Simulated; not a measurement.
# CH₄BInO: one molecule under many settings, part 2 of 2

Gaussian basis; the settings change from run to run. The steps go on from the part before.

## Step 9: wB97X-V/def2-SVPD

Input file in.yaml:

```yaml
crystal:
  periodic: [false, false, false]
  atoms:
    - {symbol: In, position_ang: [-0.978651, 1.532832, -0.743779]}
    - {symbol: B, position_ang: [0.301359, -0.076492, 0.120884]}
    - {symbol: C, position_ang: [0.683803, -1.466375, 0.627712]}
    - {symbol: O, position_ang: [1.541978, -0.260777, 0.583135]}
    - {symbol: H, position_ang: [-1.065466, 1.785909, -2.448115]}
    - {symbol: H, position_ang: [-1.964986, 2.527303, 0.263481]}
    - {symbol: H, position_ang: [0.461527, -1.791161, 1.639991]}
    - {symbol: H, position_ang: [1.020437, -2.251240, -0.043310]}
basis:
  gaussian: {orbitals: def2-SVPD}
hamiltonian: {xc: {name: wB97X-V}}
output: {forces: true}
```

Started as:

```bash
$ dft run in.yaml --threads 2 --pin off --events-out ev --progress --plain --max-ram 4352MiB
```

Standard output:

```text
Functional definition: wB97X-V
  name "wB97X-V"
  cite "Mardirossian & Head-Gordon, Phys. Chem. Chem. Phys. 16, 9904 (2014) doi:10.1039/C3CP54374A"
  cite "Becke, J. Chem. Phys. 107, 8554 (1997) doi:10.1063/1.475007"
  cite "Vydrov & Van Voorhis, J. Chem. Phys. 133, 244103 (2010) doi:10.1063/1.3521275"
  parameter omega = 0.3/bohr
  parameter cx = 0.167
  parameter cx1 = 0.603
  parameter cx2 = 1.194
  parameter css0 = 0.556
  parameter css1 = -0.257
  parameter cos0 = 1.219
  parameter cos1 = -1.850
  parameter b = 6.0
  parameter c = 0.01
  exchange = spin_sum(e_x_unif_sr(omega)*poly(b97_u_x, 1 - cx, cx1, cx2)) + cx*exact_x_sr(omega) + exact_x_lr(omega)
  correlation = spin_sum(e_c_pw_same_spin*poly(b97_u_same, css0, css1))
      + integral(e_c_pw_opposite_spin*poly(b97_u_opposite, cos0, cos1)) + vv10(b, c)
1135 factors; their error is unknown
452 factors; integrals over basis functions are off by at most 1.3e-5 eV
mean field evaluation 1: about -8989.8638 eV, gradient 4.0e1 eV
mean field evaluation 2: about -8989.1583 eV, gradient 5.0e1 eV
mean field evaluation 4: about -8993.5333 eV, gradient 2.1e0 eV
mean field evaluation 8: about -8993.5480 eV, gradient 2.8e-2 eV
mean field evaluation 16: about -8993.5751 eV, gradient 4.4e-5 eV
mean field -8993.57506599 eV, -330.5077876108 hartree, gradient 4.4e-5 eV, S^2 0.000000; 0 other end points of the search recorded, 0 dependent functions left out
the calculation of the forces begins
reference -8993.57506334 eV, -330.5077875135 hartree; 22, 22 occupied and 105, 105 virtual orbitals, 1135 factors
Total energy: -8993.57506334 eV, -330.5077875135 hartree
Atom 0 at    -0.978651     1.532832    -0.743779 Å, force    -0.078189     0.093246    -0.051292 eV/Å
Atom 1 at     0.301359    -0.076492     0.120884 Å, force    -0.237934     0.156832    -0.121867 eV/Å
Atom 2 at     0.683803    -1.466375     0.627712 Å, force    -0.008027     0.103748    -0.031072 eV/Å
Atom 3 at     1.541978    -0.260777     0.583135 Å, force     0.240141    -0.015683     0.084039 eV/Å
Atom 4 at    -1.065466     1.785909    -2.448115 Å, force     0.011128    -0.002385    -0.001606 eV/Å
Atom 5 at    -1.964986     2.527303     0.263481 Å, force     0.007878     0.000233     0.008324 eV/Å
Atom 6 at     0.461527    -1.791161     1.639991 Å, force    -0.049481    -0.100500     0.303876 eV/Å
Atom 7 at     1.020437    -2.251240    -0.043310 Å, force     0.114484    -0.235490    -0.190402 eV/Å
Dipole moment:    -0.184805    -0.154362    -0.019187 e Å
```

Wall time 10 s (2 threads of Arm Neoverse V1, shared host); peak memory 0.4 GiB.

Largest force 0.324 eV/Å, dipole 1.16 D.

## Step 10: B97M-V/def2-SVP

Set apart from the defaults: charge -1, multiplicity 2, atoms shaken by 0.15 Å, a point charge of 1.00 e beside it.

Input file in.yaml:

```yaml
crystal:
  periodic: [false, false, false]
  atoms:
    - {symbol: In, position_ang: [-1.017585, 1.519822, -0.613091]}
    - {symbol: B, position_ang: [0.412696, -0.145474, 0.037633]}
    - {symbol: C, position_ang: [0.710866, -1.344506, 0.772005]}
    - {symbol: O, position_ang: [1.898678, -0.198611, 0.898489]}
    - {symbol: H, position_ang: [-1.085245, 1.633186, -2.379094]}
    - {symbol: H, position_ang: [-1.991286, 2.522310, 0.270066]}
    - {symbol: H, position_ang: [0.758926, -1.555164, 1.884606]}
    - {symbol: H, position_ang: [1.127972, -2.396250, 0.320325]}
basis:
  gaussian: {orbitals: def2-SVP, point_charges: [{charge: 1.00, position_ang: [5.741, 0.527, -0.942]}]}
total_charge: -1
magnetization: {spin_polarized: true, initial_magnetization: 1}
hamiltonian: {xc: {name: B97M-V}}
output: {forces: true}
```

Same command.

Standard output:

```text
Functional definition: B97M-V
  name "B97M-V"
  cite "Mardirossian & Head-Gordon, J. Chem. Phys. 142, 074111 (2015) doi:10.1063/1.4907719"
  cite "Becke, J. Chem. Phys. 107, 8554 (1997) doi:10.1063/1.475007"
  cite "Vydrov & Van Voorhis, J. Chem. Phys. 133, 244103 (2010) doi:10.1063/1.3521275"
  # Of w^i u^j: cxij and so on, Table III.
  parameter cx00 = 1.000
  parameter cx01 = 1.308
  parameter cx02 = 1.901
  parameter cx10 = 0.416
  parameter cx11 = 3.070
  parameter css00 = 1.000
  parameter css02 = -1.855
  parameter css10 = -5.668
  parameter css32 = -20.497
  parameter css42 = -20.364
  parameter cos00 = 1.000
  parameter cos01 = 1.573
  parameter cos03 = -6.298
  parameter cos10 = 2.535
  parameter cos32 = -6.427
  parameter b = 6.0
  parameter c = 0.01
  gx(w, u) = cx00 + cx01*u + cx02*u^2 + (cx10 + cx11*u)*w
  gss(w, u) = css00 + css02*u^2 + css10*w + (css32*w^3 + css42*w^4)*u^2
  gos(w, u) = cos00 + cos01*u + cos03*u^3 + cos10*w + cos32*w^3*u^2
  exchange = spin_sum(e_x_unif_s*gx(b97_w, b97_u_x))
  correlation = spin_sum(e_c_pw_mod_same_spin*gss(b97_w, b97_u_same))
      + integral(e_c_pw_mod_opposite_spin*gos(b97_w_opposite, b97_u_opposite)) + vv10(b, c)
1003 factors; their error is unknown
mean field evaluation 1: about -8992.8591 eV, gradient 1.8e1 eV
mean field evaluation 2: about -8987.1990 eV, gradient 3.4e1 eV
mean field evaluation 4: about -8994.7016 eV, gradient 8.2e0 eV
mean field evaluation 8: about -8995.2008 eV, gradient 4.6e-1 eV
mean field evaluation 16: about -8995.1765 eV, gradient 8.6e-4 eV
mean field evaluation 32: about -8994.9883 eV, gradient 5.4e-2 eV
mean field -8995.17654332 eV, -330.5666408172 hartree, gradient 4.2e-5 eV, S^2 0.755762; 3 other end points of the search recorded, 0 dependent functions left out
the calculation of the forces begins
reference -8995.17661274 eV, -330.5666433687 hartree; 23, 22 occupied and 65, 66 virtual orbitals, 1003 factors
Total energy: -8995.17661274 eV, -330.5666433687 hartree
Atom 0 at    -1.017585     1.519822    -0.613091 Å, force     1.002733    -1.710871    -0.676273 eV/Å
Atom 1 at     0.412696    -0.145474     0.037633 Å, force     1.693742     3.270447     0.466329 eV/Å
Atom 2 at     0.710866    -1.344506     0.772005 Å, force     4.719749    -4.120759     2.480795 eV/Å
Atom 3 at     1.898678    -0.198611     0.898489 Å, force    -3.829720    -0.808281    -2.381388 eV/Å
Atom 4 at    -1.085245     1.633186    -2.379094 Å, force    -0.210842     0.112781    -0.214351 eV/Å
Atom 5 at    -1.991286     2.522310     0.270066 Å, force    -0.470429     1.131807     0.755913 eV/Å
Atom 6 at     0.758926    -1.555164     1.884606 Å, force    -1.462439     0.112467    -1.029404 eV/Å
Atom 7 at     1.127972    -2.396250     0.320325 Å, force    -0.918661     2.065480     0.441032 eV/Å
Dipole moment:    -0.847627     0.203101    -0.022370 e Å
```

It took 21 s on 2 threads of Arm Neoverse V1, shared host; peak memory 0.33 GiB.

Largest force 6.739 eV/Å, ⟨S²⟩ 0.756.

## Step 11: The runs in one table

```tsv
level	charge	multiplicity	geometry	functions	energy (eV)	time
PBE-QIDH/def2-TZVP	0	1	relaxed	167	-8988.711	42 s
PBE0/x2c-TZVPPall	1	2	relaxed	209	-163836.419	16 s
revPBE/def2-TZVPP	1	2	relaxed	199	-8991.166	12 s
r2SCAN0/STO-3G	0	3	relaxed	46	-161088.696	6.5 s
CAM-B3LYP/ANO-RCC-VTZP	0	3	relaxed	214	-163858.970	83 s
r2SCANh/x2c-TZVPPall	0	1	relaxed	209	-163857.305	7.5 s
CCSD(T)/STO-3G	-1	2	relaxed	46	-158393.333	1.6 s
wB97X-V/def2-SVPD	0	1	relaxed	127	-8993.575	10 s
B97M-V/def2-SVP	-1	2	shaken, point charge	88	-8995.177	21 s
```

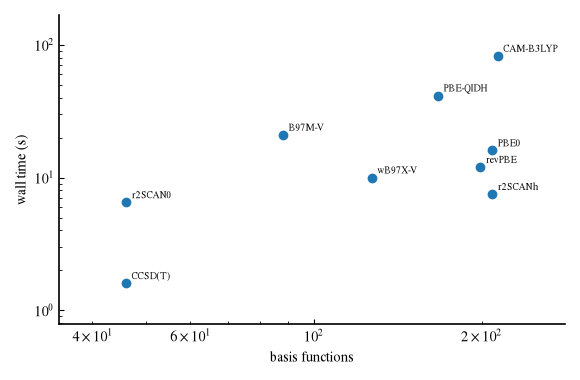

Wall time against the number of basis functions (shared host).

## Step 12: What came out

What follows sums up all 2 parts.

| quantity | value |
| --- | --- |
| runs | 9 |
| quickest | CCSD(T)/STO-3G, 1.6 s |
| slowest | CAM-B3LYP/ANO-RCC-VTZP, 83 s |
| spread of total energies, same state and geometry | 154868.6 eV |
| dipole, same state and geometry | 1.12 to 1.16 D |

**Reading.** CAM-B3LYP/ANO-RCC-VTZP took 52 times as long as CCSD(T)/STO-3G. The jobs differ in tasks and options as well as level. The totals spread over 154869 eV; they can't be compared across methods or bases. Some of these runs are scalar-relativistic and others not, which shifts the totals of all-electron atoms past neon by eV; core potentials, where a basis has them, take the core out of the total altogether. At the PBE0-D4/def2-TZVP geometry and in the same state, runs without warnings or point charges leave forces up to 0.32 eV/Å (wB97X-V/def2-SVPD).
